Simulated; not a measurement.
The system is EuBPd3, space group Pm-3m.

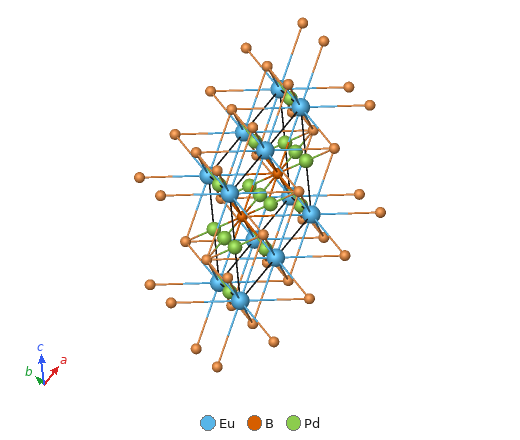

The structure (europium blue, boron orange, palladium green). Some periodic images of atoms are drawn too.

```xyz
10
Lattice="8.3920 0.0000 0.0000 4.1960 4.1960 0.0000 4.1960 0.0000 4.1960" Properties=species:S:1:pos:R:3 pbc="T T T"
Eu    0.0000    0.0000    0.0000
Eu    4.1960    0.0000    0.0000
B    10.4900    2.0980    2.0980
B     6.2940    2.0980    2.0980
Pd    8.3920    2.0980    2.0980
Pd    4.1960    2.0980    2.0980
Pd    2.0980    0.0000    2.0980
Pd    6.2940    0.0000    2.0980
Pd    2.0980    2.0980    0.0000
Pd    6.2940    2.0980    0.0000
```

Method: PBEsol with U = 6 eV on Eu f; plane-wave spin-polarised DFT, collinear, default PAW files, self-consistent single point. Settings: cutoff 420 eV, 4×8×8 k-mesh, Fermi-Dirac occupations, smearing width 0.15 eV, search for lower states off, initial order antiferro q=(1/2,1/2,1/2) +-, supercell matrix ([2, 0, 0], [1, 1, 0], [1, 0, 1]), start orbitals atoms, PAW set soft 2, starting moments 7 -7 0 0 0 0 0 0 0 0 μB. Functional: PBEsol with U = 6 eV on Eu f. The cell is a database entry; whether it is the phase that this substance takes at low temperature was not checked, so the results belong to this structure alone. The program's own search for lower states was off in the run that this rests on. The 4f shell is half filled, so it carries no orbital moment to first order.

Q: Give the site moment at this level of theory.

By Hund's rule a half-filled 4f shell holds seven parallel spins, so Eu carries about 7 μB. Opposed moments of equal size cancel, so the cell has no net moment. Symmetry leaves 3 kinds of site among the 10 atoms, and equivalent atoms carry values of equal size. Of the site moment by atom, the largest in size is 6.84 μB, on Eu1.

Site moment by atom:

```
atom  site moment (μB)
 Eu1              6.84
 Eu2             -6.84
  B3              0.00
  B4              0.00
 Pd5              0.00
 Pd6              0.00
 Pd7              0.00
 Pd8              0.00
 Pd9              0.00
Pd10              0.00
```

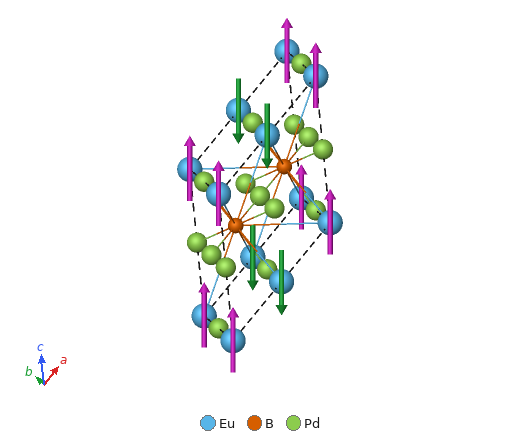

Site moment as arrows, the longest 6.84 μB. Up and down stand for the sign. Arrows give size and sign along the axis of quantisation, drawn up and down the page. The two directions have two colours. Bonds to atoms that aren't drawn are left out.

The run (SCF, PBEsol+U, spin-polarised, EuBPd3, 10 atoms, k-mesh 4×8×8, cutoff 420 eV) took 3.9 s on 4 threads of AMD EPYC 9B45 (Zen 5), shared host.

[Logs and program files are shortened in this print: banners, set-up blocks, solver, clock and traceback lines can be left out without a mark of their own.]

[Logs are printed without paths, hosts, clocks, repeated set-up lines and the standing remarks that a program may print on its own settings, such as how far it seeks lower states.]

[Hosts, paths, dates, database ids (printed as entryN), source tags and the programs' standing remarks are cut or masked in the printed files.]

[Where a cell is said to come from a database of computed structures, the database is the Materials Project.]
